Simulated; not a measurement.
# BeAs+ (triplet): correlated methods under varied settings at distance As1–Be2 = 2.654 Å

What do other methods and options give for BeAs+ (triplet) at this geometry, and how long do they take?

Program: an electronic-structure code, Gaussian basis. Level of theory: the settings change from run to run. These are calculated values, not measurements.

52 further runs of the same task are left out: 25 for a known fault of the program, 2 for a mislabelled method, 20 that didn't finish, 5 set aside as unsound or not needed.

## Step 1: The geometry

The geometry derives from a PBE0/def2-TZVP stationary point (not a proven minimum). One bond is set to the value named and the two fragments are kept rigid. No spin-orbit coupling is included. The filled d shell of As may be among the frozen orbitals whatever the setting's name suggests; the logs give the count.

2 atoms, charge 1, spin multiplicity 3.

Atoms are counted from 1 here; the program's logs count them from 0.

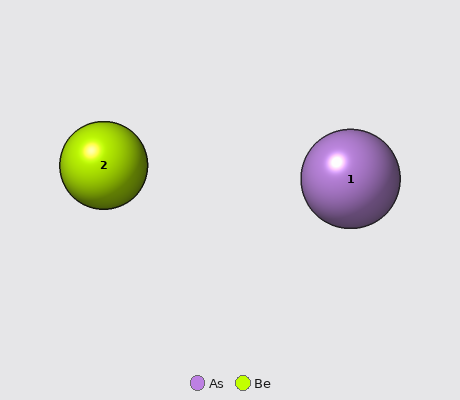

The structure; arsenic purple, beryllium green; atoms are numbered from 1 in the order of the file.

## Step 2: BCCD on UHF/cc-pVDZ

File in.yaml:

```yaml
crystal:
  periodic: [false, false, false]
  atoms:
    - {symbol: As, position_ang: [0.000000, 0.000000, 0.000000]}
    - {symbol: Be, position_ang: [0.000000, 0.000000, 2.654000]}
basis:
  gaussian: {orbitals: cc-pVDZ}
total_charge: 1
magnetization: {spin_polarized: true, initial_magnetization: 2}
correlation: {method: bccd, electrons: outside_noble_gas}
output: {forces: true}
```

The run is started by

```
$ dft run in.yaml --threads 1 --pin off --events-out ev --progress --plain --max-ram 2393MiB
```

Log, shortened:

```text
Functional definition: HF
  name "HF"
  cite "Fock, Z. Phys. 61, 126 (1930) doi:10.1007/BF01340294"
  parent pbe
[...]
459 factors; integrals over basis functions are off by at most 1.2e-3 eV
[...]
mean field -61184.41441310 eV, -2248.4857573958 hartree, gradient 5.2e-6 eV, S^2 2.618532; 15 other end points of the search recorded, 0 dependent functions left out
determinant -61184.41441310 eV, -2248.4857573958 hartree, with singles and doubles -61186.93897412 eV, -2248.5785333022 hartree
determinant -61183.98059250 eV, -2248.4698147827 hartree, with singles and doubles -61186.86338992 eV, -2248.5757556338 hartree
determinant -61183.15715038 eV, -2248.4395538429 hartree, with singles and doubles -61185.69091084 eV, -2248.5326678225 hartree
determinant -61182.80492946 eV, -2248.4266099629 hartree, with singles and doubles -61184.95753859 eV, -2248.5057168896 hartree
determinant -61181.52912077 eV, -2248.3797248585 hartree, with singles and doubles -61184.69300513 eV, -2248.4959954642 hartree
determinant -61181.42780685 eV, -2248.3760016404 hartree, with singles and doubles -61184.55089862 eV, -2248.4907731462 hartree
determinant -61181.38128626 eV, -2248.3742920403 hartree, with singles and doubles -61183.83903832 eV, -2248.4646127625 hartree
determinant -61181.00489517 eV, -2248.3604599228 hartree, with singles and doubles -61183.77798041 eV, -2248.4623689258 hartree
determinant -61184.41441310 eV, -2248.4857573958 hartree, with singles and doubles -61186.95579697 eV, -2248.5791515305 hartree
determinant -61183.98059250 eV, -2248.4698147827 hartree, with singles and doubles -61186.89453753 eV, -2248.5769002874 hartree
15 core orbitals not correlated: weight in the atoms' cores, before any rotation towards them, 1.000 or more for the frozen orbitals, at most 0.000 for the correlated occupied ones
reference -61184.41441310 eV, -2248.4857573958 hartree; 4, 2 occupied and 22, 24 virtual orbitals, 459 factors
second order -1.81120343 eV of doubles, -0.00000000 eV of singles
cycle   1  -2.58657639 eV  change   -4.5e-2 eV  update   4.2e-2
[...]
cycle  17  -2.53871188 eV  change    9.7e-7 eV  update   1.0e-6
[...]
Total energy: -61186.95312498 eV, -2248.5790533366 hartree
Atom 0 at     0.000000     0.000000     0.000000 Å, force    -0.000000    -0.000000     1.312906 eV/Å
Atom 1 at     0.000000     0.000000     2.654000 Å, force     0.000000     0.000000    -1.312906 eV/Å
Dipole moment:    -0.000000    -0.000000     1.517886 e Å
```

Run time: 7 s. Hardware: 1 thread of Arm Neoverse V2, shared host.

From the report: ⟨S²⟩ of the determinant 2.619 (pure triplet: 2.00); correlation -2.5387 eV; largest double amplitude 0.18. The determinant is far from a pure spin state, so its energy mixes those of several spin states (harmless only where they are near-degenerate, as at dissociation).

## Step 3: CISD/def2-mTZVP

File in.yaml:

```yaml
crystal:
  periodic: [false, false, false]
  atoms:
    - {symbol: As, position_ang: [0.000000, 0.000000, 0.000000]}
    - {symbol: Be, position_ang: [0.000000, 0.000000, 2.654000]}
basis:
  gaussian: {orbitals: def2-mTZVP}
total_charge: 1
magnetization: {spin_polarized: false, initial_magnetization: 2}
hamiltonian: {pseudopotentials: {relativity: scalar}}
correlation: {active_space: {ras: {orbitals: [2, 2, 28], electrons: 6, max_holes: 2, max_particles: 2}, fixed_orbitals: true}}
accuracy: high
output: {forces: true}
```

Same command.

Log, shortened:

```text
Functional definition: HF
  name "HF"
  cite "Fock, Z. Phys. 61, 126 (1930) doi:10.1007/BF01340294"
  parent pbe
[...]
751 factors; integrals over basis functions are off by at most 4.6e-9 eV
[...]
mean field -61714.26268379 eV, -2267.9573221997 hartree, gradient 4.2e-8 eV, S^2 2.000000; 7 other end points of the search recorded, 0 dependent functions left out
reference -61714.26268379 eV, -2267.9573221997 hartree; 19, 17 occupied and 28, 30 virtual orbitals, 751 factors
state -61717.16697867 eV, -2268.0640530677 hartree
[...]
Total energy: -61717.16697867 eV, -2268.0640530677 hartree
Relativity: scalar
Atom 0 at     0.000000     0.000000     0.000000 Å, force    -0.000000    -0.000000     1.275134 eV/Å
Atom 1 at     0.000000     0.000000     2.654000 Å, force     0.000000     0.000000    -1.275134 eV/Å
Dipole moment:     0.000000    -0.000000     1.540409 e Å
```

Run time: 2.5 s. Hardware: 1 thread of Arm Neoverse V2, shared host.

From the report: 8,226 determinants.

## Step 4: CCSD(T) on UHF/pcseg-2

File in.yaml:

```yaml
crystal:
  periodic: [false, false, false]
  atoms:
    - {symbol: As, position_ang: [0.000000, 0.000000, 0.000000]}
    - {symbol: Be, position_ang: [0.000000, 0.000000, 2.654000]}
basis:
  gaussian: {orbitals: pcseg-2}
total_charge: 1
magnetization: {spin_polarized: true, initial_magnetization: 2}
correlation: {method: ccsd_t, electrons: outside_noble_gas}
```

The command is unchanged.

Log, shortened:

```text
Functional definition: HF
  name "HF"
  cite "Fock, Z. Phys. 61, 126 (1930) doi:10.1007/BF01340294"
  parent pbe
[...]
451 factors; integrals over basis functions are off by at most 5.2e-4 eV
[...]
mean field -61185.56899790 eV, -2248.5281876045 hartree, gradient 2.4e-6 eV, S^2 2.623347; 22 other end points of the search recorded, 0 dependent functions left out
determinant -61185.56899790 eV, -2248.5281876045 hartree, with singles and doubles -61188.46046128 eV, -2248.6344469238 hartree
determinant -61185.16083503 eV, -2248.5131878956 hartree, with singles and doubles -61188.40447257 eV, -2248.6323893768 hartree
determinant -61184.30846125 eV, -2248.4818637372 hartree, with singles and doubles -61187.26803453 eV, -2248.5906260492 hartree
determinant -61184.03297297 eV, -2248.4717397295 hartree, with singles and doubles -61186.54255659 eV, -2248.5639652266 hartree
[...]
determinant -61185.16083503 eV, -2248.5131878956 hartree, with singles and doubles -61188.41383869 eV, -2248.6327335751 hartree
determinant -61185.11793056 eV, -2248.5116111856 hartree, with singles and doubles -61188.49199487 eV, -2248.6356057618 hartree
determinant -61185.11793056 eV, -2248.5116111856 hartree, with singles and doubles -61188.46475249 eV, -2248.6346046231 hartree
15 core orbitals not correlated: weight in the atoms' cores, before any rotation towards them, 1.000 or more for the frozen orbitals, at most 0.000 for the correlated occupied ones
reference -61185.56899790 eV, -2248.5281876045 hartree; 4, 2 occupied and 39, 41 virtual orbitals, 451 factors
second order -2.20811369 eV of doubles, -0.00000000 eV of singles
cycle   1  -2.90992779 eV  change    1.3e-6 eV  update   4.9e-6
[...]
cycle   3  -2.90992160 eV  change    2.8e-6 eV  update   2.1e-6
perturbative correction -0.14357672 eV, -0.0052763470 hartree
Total energy: -61188.62249621 eV, -2248.6404015979 hartree
```

Run time: 14 s. Hardware: 1 thread of Arm Neoverse V2, shared host.

From the report: ⟨S²⟩ of the determinant 2.623 (pure triplet: 2.00); correlation -3.0535 eV; T1 0.086; largest double amplitude 0.18. The determinant is far from a pure spin state, so its energy mixes those of several spin states (harmless only where they are near-degenerate, as at dissociation).

## Step 5: MRCISD+Q(relaxed)(4,7)/cc-pVDZ

File in.yaml:

```yaml
crystal:
  periodic: [false, false, false]
  atoms:
    - {symbol: As, position_ang: [0.000000, 0.000000, 0.000000]}
    - {symbol: Be, position_ang: [0.000000, 0.000000, 2.654000]}
basis:
  gaussian: {orbitals: cc-pVDZ}
total_charge: 1
magnetization: {spin_polarized: false, initial_magnetization: 2}
correlation: {method: fic_mrcisd_q_relaxed, electrons: outside_noble_gas, active_space: {window: {electrons: 4, orbitals: 7}, states: [{multiplicity: 3, weights: [1, 0.5]}, {multiplicity: 5, weights: [1]}], root: 1}}
```

Same command.

Log, shortened:

```text
Functional definition: HF
  name "HF"
  cite "Fock, Z. Phys. 61, 126 (1930) doi:10.1007/BF01340294"
  parent pbe
[...]
763 factors; integrals over basis functions are off by at most 1.5e-7 eV
[...]
mean field -61183.87346792 eV, -2248.4658780269 hartree, gradient 8.1e-6 eV, S^2 2.000000; 5 other end points of the search recorded, 0 dependent functions left out
reference -61183.87346792 eV, -2248.4658780269 hartree; 19, 17 occupied and 22, 24 virtual orbitals, 763 factors
state -61185.01020750 eV, -2248.5076524361 hartree
state -61183.60308140 eV, -2248.4559415057 hartree
contracted CI cycle   1: correlation 0.00000000 eV, 0.0000000000 hartree, residual 8.84e0 eV
contracted CI cycle   2: correlation -1.91767391 eV, -0.0704732163 hartree, residual 1.72e0 eV
contracted CI cycle   3: correlation -1.99179384 eV, -0.0731970735 hartree, residual 5.83e-1 eV
[...]
contracted CI cycle   2: correlation -1.85259561 eV, -0.0680816330 hartree, residual 1.57e0 eV
contracted CI cycle   3: correlation -1.91182693 eV, -0.0702583439 hartree, residual 5.07e-1 eV
contracted CI cycle   4: correlation -1.91942034 eV, -0.0705373966 hartree, residual 2.09e-1 eV
contracted CI cycle   5: correlation -1.92077975 eV, -0.0705873539 hartree, residual 8.64e-2 eV
contracted CI cycle   6: correlation -1.92099920 eV, -0.0705954185 hartree, residual 3.61e-2 eV
contracted CI cycle   7: correlation -1.92104804 eV, -0.0705972132 hartree, residual 1.61e-2 eV
contracted CI cycle   8: correlation -1.92105674 eV, -0.0705975330 hartree, residual 6.72e-3 eV
contracted CI cycle   9: correlation -1.92105808 eV, -0.0705975823 hartree, residual 2.18e-3 eV
contracted CI cycle  10: correlation -1.92105823 eV, -0.0705975879 hartree, residual 7.98e-4 eV
state -61183.82035107 eV, -2248.4639260188 hartree; corrected -61185.84899035 eV, -2248.5384771374 hartree
Total energy: -61185.81534704 eV, -2248.5372407686 hartree
```

It took 4.4 s on 1 thread of Arm Neoverse V2, shared host.

From the report: 112 determinants; active occupations (of the averaged states) 1.48, 0.99, 0.80, 0.70, 0.01, 0.01, 0.01.

## Step 6: BCCD(T) on ROHF/cc-pVDZ

File in.yaml:

```yaml
crystal:
  periodic: [false, false, false]
  atoms:
    - {symbol: As, position_ang: [0.000000, 0.000000, 0.000000]}
    - {symbol: Be, position_ang: [0.000000, 0.000000, 2.654000]}
basis:
  gaussian: {orbitals: cc-pVDZ}
total_charge: 1
magnetization: {spin_polarized: false, initial_magnetization: 2}
correlation: {method: bccd_t, electrons: all}
output: {forces: true}
```

Launched as before.

Log, shortened:

```text
Functional definition: HF
  name "HF"
  cite "Fock, Z. Phys. 61, 126 (1930) doi:10.1007/BF01340294"
  parent pbe
[...]
459 factors; integrals over basis functions are off by at most 1.2e-3 eV
[...]
mean field -61183.87346601 eV, -2248.4658779570 hartree, gradient 1.5e-6 eV, S^2 2.000000; 7 other end points of the search recorded, 0 dependent functions left out
[...]
determinant -61183.87346601 eV, -2248.4658779570 hartree, with singles and doubles -61187.58104166 eV, -2248.6021288490 hartree
determinant -61183.00532351 eV, -2248.4339743085 hartree, with singles and doubles -61186.31175121 eV, -2248.5554832853 hartree
determinant -61181.26295017 eV, -2248.3699432694 hartree, with singles and doubles -61184.46152234 eV, -2248.4874886285 hartree
determinant -61180.86126989 eV, -2248.3551817912 hartree, with singles and doubles -61184.42825376 eV, -2248.4862660306 hartree
[...]
determinant -61183.74707790 eV, -2248.4612332796 hartree, with singles and doubles -61187.57978605 eV, -2248.6020827062 hartree
determinant -61183.87346601 eV, -2248.4658779570 hartree, with singles and doubles -61187.58241905 eV, -2248.6021794672 hartree
unrestricted determinant -61184.41441310 eV, -2248.4857573958 hartree, S^2 2.6185
reference -61183.87346601 eV, -2248.4658779570 hartree; 19, 17 occupied and 22, 24 virtual orbitals, 459 factors
second order -2.93690556 eV of doubles, -0.08596558 eV of singles
cycle   1  -3.71888004 eV  change   -9.9e-3 eV  update   1.5e-2
[...]
cycle  17  -3.71230549 eV  change   -3.1e-8 eV  update   4.4e-7
perturbative correction -0.13938305 eV, -0.0051222327 hartree
[...]
Total energy: -61187.72515455 eV, -2248.6074249001 hartree
Atom 0 at     0.000000     0.000000     0.000000 Å, force    -0.000000    -0.000000     1.406615 eV/Å
Atom 1 at     0.000000     0.000000     2.654000 Å, force     0.000000    -0.000000    -1.406615 eV/Å
Dipole moment:     0.000000     0.000000     1.514342 e Å
```

It took 31 s on 1 thread of Arm Neoverse V2, shared host; peak memory 0.31 GiB.

From the report: correlation -3.8517 eV; largest double amplitude 0.18.

## Step 7: All runs side by side

Where basis and cores are those of an earlier FCI/cc-pVDZ run (-61187.0915 eV), and the state is the same kind, the miss against it is given.

```tsv
level	correlated	functions	energy (eV)	from FCI (meV)	time
BCCD on UHF/cc-pVDZ	outside noble gas	41	-61186.9531	138.4	7 s
CISD/def2-mTZVP (relativity set)	outside noble gas	47	-61717.1670		2.5 s
CCSD(T) on UHF/pcseg-2	outside noble gas	58	-61188.6225		14 s
MRCISD+Q(relaxed)(4,7)/cc-pVDZ (excited root 1 of an average)	outside noble gas	41	-61185.8153		4.4 s
BCCD(T) on ROHF/cc-pVDZ	all	41	-61187.7252		31 s
```

## Step 8: Summary of results

| quantity | value |
| --- | --- |
| runs | 5 |
| quickest | CISD/def2-mTZVP (relativity set), 2.5 s |
| slowest | BCCD(T) on ROHF/cc-pVDZ, 31 s |

Total energies in different bases, with other cores or another treatment of relativity can't be set against each other. BCCD(T) on ROHF/cc-pVDZ took 12 times as long as CISD/def2-mTZVP (relativity set); the jobs differ in more than the method.
